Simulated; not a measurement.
**P: single-point calculation**

System: P (8 atoms in the cell).
Method: DFT PBEsol, scalar-relativistic, plane waves, PAW, no spin polarisation.

The structure derives from a Materials Project entry. It belongs to a series of runs on one base structure; here: the relaxed cell repeated 2 times. Figures and captions count atoms from 1; the log counts them from 0 in places.

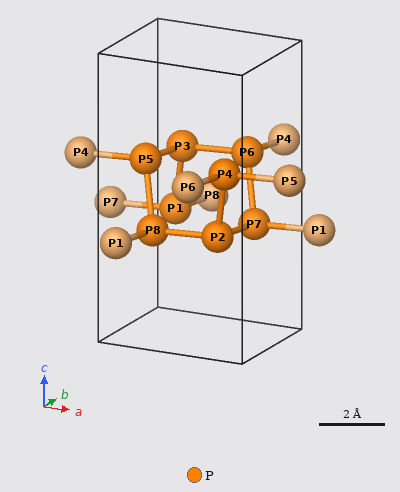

Fig. 1: The input geometry (ball-and-stick view of the cell of the calculation, with the vacuum cut short, seen slightly off an axis; neighbours outside the cell are drawn fainter; atoms are numbered from 1 in the order of the input). An atom can appear more than once, as a periodic image. Near neighbours in the periodic cell (some may lie outside the picture): P has 3 P at 2.21 to 2.24 Å.

### The input
```yaml
crystal:
  lattice:
    - [-3.2843670639, 0.0, -4.4369103013]
    - [-3.2843670639, 0.0, 4.4369103013]
    - [0.0, 34.8747464546, 0.0]
  atoms:
    - { symbol: P, position: [0.2086899318, 0.7913100682, 0.9696876234] }
    - { symbol: P, position: [0.7086899318, 0.2913100682, 0.9696876234] }
    - { symbol: P, position: [0.2913100682, 0.7086899318, 0.0303123766] }
    - { symbol: P, position: [0.7913100682, 0.2086899318, 0.0303123766] }
    - { symbol: P, position: [0.2086899318, 0.2913100682, 0.0303123766] }
    - { symbol: P, position: [0.7086899318, 0.7913100682, 0.0303123766] }
    - { symbol: P, position: [0.7913100682, 0.7086899318, 0.9696876234] }
    - { symbol: P, position: [0.2913100682, 0.2086899318, 0.9696876234] }
basis:
  ecutwfc: 420
kpoints:
  mp_grid: { grid: [6, 6, 1] }
hamiltonian:
  xc: pbesol
scf:
  occupations: { method: gaussian, width: 0.05 }
output:
  forces: true
  stress: true
  eigenvalues: true
  write_density: true
  write_potential: true
  elf: true
  volumetric_format: npy
```

Launched with:
```bash
dft run input.yaml --threads 2 --pin off --max-ram 5120MiB --backend cpu --events-out ev --progress --plain --runs-dir out
```

### The program's output
```
Engine: dft, x86_64-unknown-linux-gnu
Pseudopotentials: kind: paw
Pseudopotential: P, paw, valence charge 5, recommended cutoff 420 eV (normal), P.paw
Functional definition: PBEsol
  exchange = pbesol_x
  correlation = pbesol_c
Crystal: 8 atoms, lattice volume = 1016.420 Å³
Basis set: ecut = 420 eV, 19833 PW (Γ), exchange–correlation on 80×80×480 points (8 copies of the dense FFT grid, shifted against one another)
Bands: 28, of which v1, the nominal top of the filled ones, is band 20 counted from 1 (19 counted from 0)
Symmetry: 16 space group operations
Space group: Pmna (ITA 53), of the structure as read, at distance tolerance 1.0e-4 Å
k-points: 13 of 36
Non-local potential: P, projectors of the file, l = 0: 2, l = 1: 2, l = 2: 2
PAW form: soft (Blöchl's): semilocal exchange-correlation on the pseudo side does not see the compensation charge
PAW frozen core: P, regenerated for the run's functional, and the local potential with it (the file was generated under x = pbe(κ = 0.804, μ = 0.2195149727645171), c = pbe(β = 0.06672455060314922))
PAW one-centre angular grid: P, 110 points (default); XC on 64 Gauss nodes
Initial density: superposition of atomic densities (neutral atoms: chi_scale 0, normalization atom), corrected by the library's trained network
Initial wavefunctions: pseudopotential atomic-orbital guess
Functional: x = pbesol(κ = 0.804, μ = 0.12345679012345678), c = pbesol(β = 0.046)
SCF iter   1: F=—  HF=-5919.863502 eV  |F-HF|=—  |Δ(HF+E_count)|=         —  Δρ=1.37e-3  dr2=2.24e-2  ethr=1.77e-3  ⟨swp⟩=12.8  Hψ=2775  notcnv=0  defer=6
preconditioner: auto → Resta (q_TF=auto, 1.591 Å⁻¹)  ε∞=1.7  [insulator: Δε(μ)=0.687 eV  Ē_g=8.839 eV  σ=0.050 eV  W_gap=1.00  n_scr=78 (ndim 8)  ℏωp=7.4 eV  f_vac=0.804  D(μ)=0.00/eV (n_scr^D=0)  ε∞_Penn≈1.7  vacuum switching on, ρ_ref=5.7e-3 e/Å³]
SCF iter   2: F=—  HF=-5919.860397 eV  |F-HF|=—  |Δ(HF+E_count)|=   3.11e-3  Δρ=5.91e-4  dr2=3.04e-3  ethr=5.59e-5  ⟨swp⟩=2.6  Hψ=748  notcnv=0  defer=16
SCF iter   3: F=—  HF=-5919.860570 eV  |F-HF|=—  |Δ(HF+E_count)|=   1.73e-4  Δρ=1.37e-4  dr2=2.58e-4  ethr=7.59e-6  ⟨swp⟩=2.7  Hψ=567  notcnv=0  defer=16
SCF iter   4: F=—  HF=-5919.860613 eV  |F-HF|=—  |Δ(HF+E_count)|=   4.33e-5  Δρ=4.04e-5  dr2=2.03e-5  ethr=6.45e-7  ⟨swp⟩=2.5  Hψ=647  notcnv=0  defer=16
SCF iter   5: F=—  HF=-5919.860685 eV  |F-HF|=—  |Δ(HF+E_count)|=   7.19e-5  Δρ=1.32e-5  dr2=1.37e-6  ethr=5.07e-8  ⟨swp⟩=2.2  Hψ=584  notcnv=0  defer=16
SCF iter   6: F=-5919.860687 eV  HF=-5919.860687 eV  |F-HF|=7.24e-8  |Δ(HF+E_count)|=   1.74e-6  Δρ=1.88e-6  dr2=3.59e-8  ethr=2.50e-10  ⟨swp⟩=19.4  Hψ=3816  notcnv=0
SCF 1 converged in 6 iterations: F = -5919.860687 eV  dr2 = 3.59e-8
  greatest PAW one-centre occupation: 0.807 electrons in one spin orbital (limit 2), on the P atom at site 7 (counted from 0), in its partial waves of l = 0
```

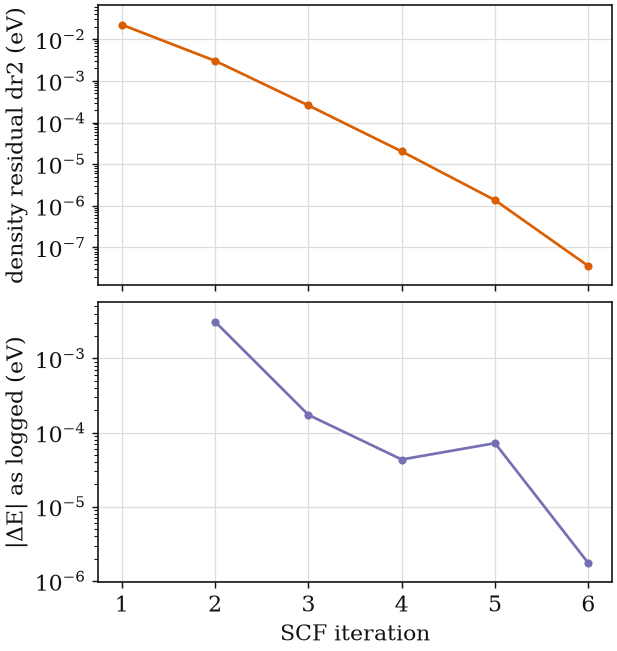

Fig. 2: Convergence of the self-consistent field: density residual dr2 and size of the energy change against the SCF iteration. The residual falls at every step.

```
SCF converged after 6 iterations
Free energy (F): -5919.860687 eV
Harris-Foulkes:  -5919.860687 eV  (|F-HF|=7.24e-8)
Internal energy: -5919.860687 eV  (E = F + TS)
E sigma→0 (E₀):  -5919.860687 eV
Fermi energy:    -2.797509 eV
--- Per-component energies (eV) ---
  E_band       = -375.768512
  E_kinetic    = 560.333483
  E_local      = -22905.686476  (includes V_loc(G=0)·N_el)
  E_nonlocal   = 273.020649
  E_hartree    = 11120.146521
  E_xc         = -485.834961
  E_vxc        = -482.505508  (∫ρ·V_xc dr)
  E_paw        = -4433.013416  (= ΣΔE_a)
  E_vpaw       = -61.223086  (= ΣTr[D̂ρ^β])
  E_aug_tail   = 0.000025  (compensation charges beyond the density's cutoff)
  E_ewald      = 9950.804721
  E_core_change = 0.368769  (= ΣΔE_core)
  E_smearing   = -0.000000  (= −TS)
  E_closure    = -0.000000  (closes the sum)
  Σ components = -5919.860687   (vs F -5919.860687, Δ=0.00e0)
--- Forces (eV/Å), atoms counted from 1 ---
  atom   1  P     -0.00000000    -0.01746089     0.00920687
  atom   2  P      0.00000000    -0.01746089     0.00920687
  atom   3  P     -0.00000000     0.01746089    -0.00920687
  atom   4  P      0.00000000     0.01746089    -0.00920687
  atom   5  P     -0.00000000     0.01746089     0.00920687
  atom   6  P     -0.00000000     0.01746089     0.00920687
  atom   7  P     -0.00000000    -0.01746089    -0.00920687
  atom   8  P      0.00000000    -0.01746089    -0.00920687
  max |Σ_I F_I| component: 2.78e-17 eV/Å
--- Stress (GPa, compression-positive) ---
       -0.018013       0.000000       0.000000
        0.000000       0.023255       0.000000
        0.000000       0.000000      -0.009380
  P = ⅓ Tr σ = -0.0014 GPa (-0.014 kbar)
--- Band table (eV; the first three rows and the last of 13) ---
  k-point 0: bands = ["-18.4018", "-15.7462", "-15.0858", "-15.0858", "-13.0394", "-13.0394", "-12.2197", "-9.0121", "-8.2310", "-8.2310", "-8.0598", "-8.0598", "-7.9480", "-7.6529", "-6.6312", "-5.0609", "-4.9053", "-4.4462", "-4.4462", "-3.1490", "-2.4460", "-1.6697", "-0.7965", "-0.7965", "-0.4615", "0.2961", "1.0498", "1.0498"]
  k-point 1: bands = ["-18.2800", "-15.6998", "-15.6445", "-15.1378", "-12.9460", "-12.3752", "-12.3091", "-9.1371", "-9.0032", "-8.5070", "-7.7661", "-7.6804", "-7.5229", "-7.0240", "-7.0071", "-5.4597", "-4.7842", "-4.7562", "-4.3850", "-3.4610", "-2.0892", "-0.9458", "-0.8549", "-0.3018", "-0.2931", "0.0075", "0.1939", "0.9454"]
  k-point 2: bands = ["-17.9182", "-16.5405", "-15.5772", "-15.2628", "-12.7640", "-12.4808", "-11.2185", "-9.5210", "-9.3496", "-8.5218", "-8.3097", "-7.7321", "-6.8627", "-6.6123", "-6.3920", "-6.0007", "-5.1581", "-4.4359", "-4.3317", "-3.9751", "-1.5309", "-1.3643", "-1.0745", "-0.5739", "0.2856", "0.4525", "0.7031", "0.9620"]
  k-point 12: bands = ["-17.1600", "-17.1600", "-15.5249", "-15.5249", "-12.6689", "-12.6689", "-11.7824", "-11.7824", "-8.0333", "-8.0333", "-6.2853", "-6.2853", "-5.9075", "-5.9075", "-5.7219", "-5.7219", "-5.2085", "-5.2085", "-4.2160", "-4.2160", "-1.9478", "-1.9478", "-1.2823", "-1.2823", "-1.0835", "-1.0835", "0.3237", "0.3237"]
```

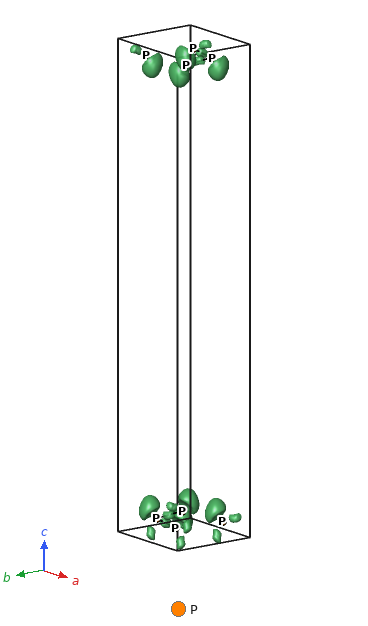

Fig. 3: Isosurface of the electron localisation function at 0.85 (green), seen at an oblique angle. Only the valence region is drawn (cores and ρ < 0.01 e/Å³ removed). Sticks mark near contacts. The outline is the calculation cell. Profiles from the grid: P–P (2.21 Å): the ELF peaks at about 0.90 between the atoms (a shared electron pair). Core electrons are frozen (PAW), so the fields are smoothed inside the atomic spheres.

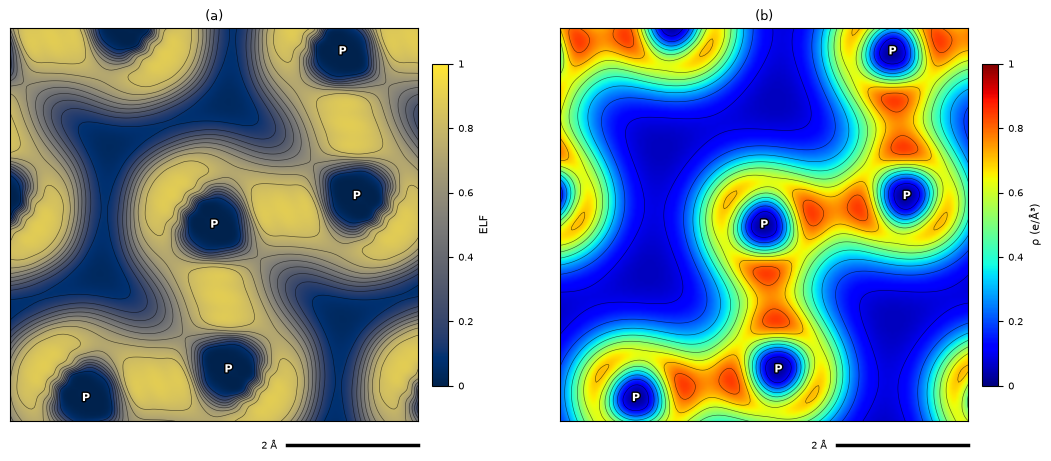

Fig. 4: (a) electron localisation function; (b) valence pseudo-density on the (001) plane of the calculation cell. Atoms in the plane: P. P–P (2.21 Å): ρ at the midpoint is about 0.76 e/Å³, a local maximum along the line; the ELF peaks at about 0.90 between the atoms, which marks localised, shared-pair bonding. Away from the nuclei the density in this plane falls to 0.05 e/Å³ at its lowest.

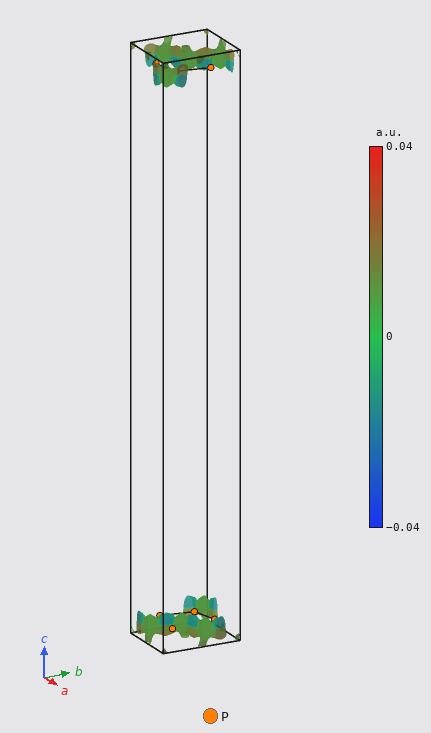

Fig. 5: Non-covalent interaction (NCI) plot: the surface where the reduced density gradient is 0.4, for densities under 0.05 a.u., coloured by sign(λ₂)ρ; seen slightly off an axis. The outline is the calculation cell. Sheets between layers or molecules: weak, van der Waals-like contact (green).

### Summary

| quantity | value |
| --- | --- |
| outcome | converged |
| space group (tolerance 0.01 Å) | Pmna (53) |
| electrons treated | 40 |
| free energy | −5919.8607 eV |
| Fermi energy | −2.798 eV |
| gap on the k-point mesh | 0.70 eV |
| pressure | 0.00 GPa |
| largest force (length of the vector) | 0.020 eV/Å |
| hardware | 2 threads of AMD EPYC (Zen 5), 32 GiB of memory available, shared host |
| wall time | 5.8 s (CPU time 11 s) |
| peak memory | 1.1 GiB |
